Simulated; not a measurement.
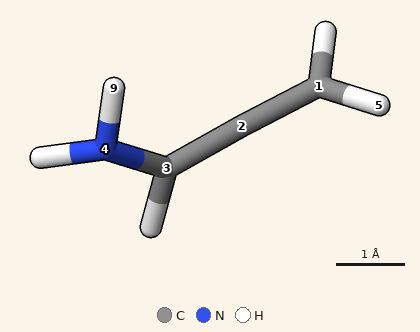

**Figure 1.** The input geometry (stick view, seen at a tilt; atoms are numbered from 1 in the order of the input). Bond lengths as drawn: C–C 1.30 to 1.31 Å, C–H 1.09 Å, C–N 1.40 Å and H–N 1.01 Å.

# C3H5N: single-point calculation

C3H5N, computed with RHF-CCSD(T), frozen core/def2-TZVPP.

The geometry comes from this level: PBE0-D4/def2-TZVP.

## Input
```yaml
crystal:
  periodic: [false, false, false]
  atoms:
    - {symbol: C, position_ang: [-0.334510, 1.547146, -1.012903]}
    - {symbol: C, position_ang: [0.005074, 0.396363, -0.508466]}
    - {symbol: C, position_ang: [0.390794, -0.745854, -0.003544]}
    - {symbol: N, position_ang: [0.282259, -1.146550, 1.332001]}
    - {symbol: H, position_ang: [0.330895, 2.407108, -0.974319]}
    - {symbol: H, position_ang: [-1.297213, 1.699167, -1.495804]}
    - {symbol: H, position_ang: [0.910659, -1.451993, -0.646051]}
    - {symbol: H, position_ang: [0.066343, -2.126480, 1.437663]}
    - {symbol: H, position_ang: [-0.354302, -0.578906, 1.871423]}
basis:
  gaussian: {orbitals: def2-TZVPP}
correlation: {method: ccsd_t}
```

Launch command:
```bash
dft run in.yaml --threads 2 --pin off --events-out ev --progress --plain --max-ram 4352MiB
```

## What the program printed
```
Functional definition: HF
  name "HF"
  cite "Fock, Z. Phys. 61, 126 (1930) doi:10.1007/BF01340294"
  parent pbe
  exchange = exact_x
  correlation = 0
1154 factors; integrals over basis functions are off by at most 1.0e-3 eV
mean field evaluation 1: about -4649.0676 eV, gradient 3.4e1 eV
mean field evaluation 2: about -4649.0737 eV, gradient 3.4e1 eV
mean field evaluation 4: about -4652.0082 eV, gradient 3.5e0 eV
mean field evaluation 8: about -4652.0497 eV, gradient 3.5e-4 eV
mean field evaluation 16: about -4652.0449 eV, gradient 2.4e-1 eV
mean field -4652.04967714 eV, -170.9596723624 hartree, gradient 3.3e-6 eV, S^2 0.000000; 0 other end points of the search recorded, 0 dependent functions left out
4 core orbitals not correlated: weight in the atoms' cores, before any rotation towards them, 1.000 or more for the frozen orbitals, at most 0.000 for the correlated occupied ones
reference -4652.04967714 eV, -170.9596723624 hartree; 11, 11 occupied and 179, 179 virtual orbitals, 1154 factors
second order -18.64188164 eV of doubles, -0.00000000 eV of singles
cycle   1  -18.84286703 eV  change   -2.0e-1 eV  update   9.4e-2
cycle   2  -19.31471414 eV  change   -4.7e-1 eV  update   3.1e-2
cycle   3  -19.42990816 eV  change   -1.2e-1 eV  update   1.6e-2
cycle   4  -19.42413574 eV  change    5.8e-3 eV  update   4.3e-3
cycle   5  -19.42460943 eV  change   -4.7e-4 eV  update   1.8e-3
cycle   6  -19.42514007 eV  change   -5.3e-4 eV  update   4.6e-4
cycle   7  -19.42499444 eV  change    1.5e-4 eV  update   2.0e-4
cycle   8  -19.42498250 eV  change    1.2e-5 eV  update   6.8e-5
cycle   9  -19.42500949 eV  change   -2.7e-5 eV  update   3.3e-5
cycle  10  -19.42500103 eV  change    8.5e-6 eV  update   1.5e-5
```

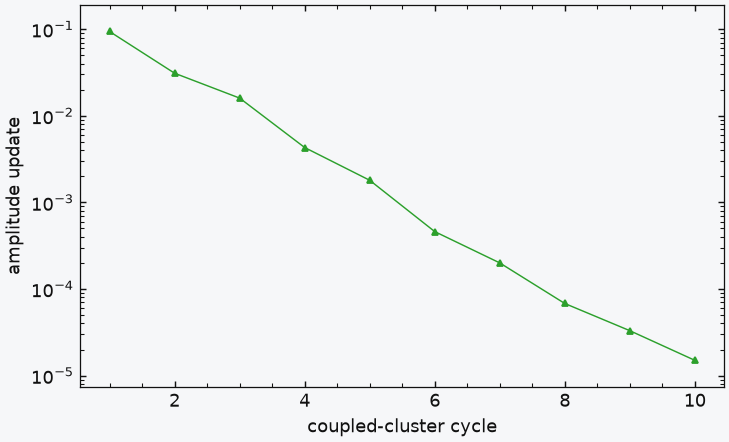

**Figure 2.** Convergence of the coupled-cluster equations: amplitude update against the coupled-cluster cycle. The residual falls at every step.

```
perturbative correction -0.90275392 eV, -0.0331755945 hartree
Total energy: -4672.37743209 eV, -171.7067035780 hartree
```

## Key numbers

| quantity | value |
| --- | --- |
| outcome | converged |
| total energy | −4672.3774 eV |
| mean-field energy | −4652.0497 eV |
| CCSD correlation | −19.4250 eV |
| (T) correction | −0.9028 eV |
| T1 diagnostic | 0.012 |
| SCF solution under orbital rotations | stable |
| hardware | 2 threads of Arm Neoverse V2, 23 GiB of memory available, shared host |
| wall time | 60 s (CPU time 2 min) |
| peak memory | 2.3 GiB |
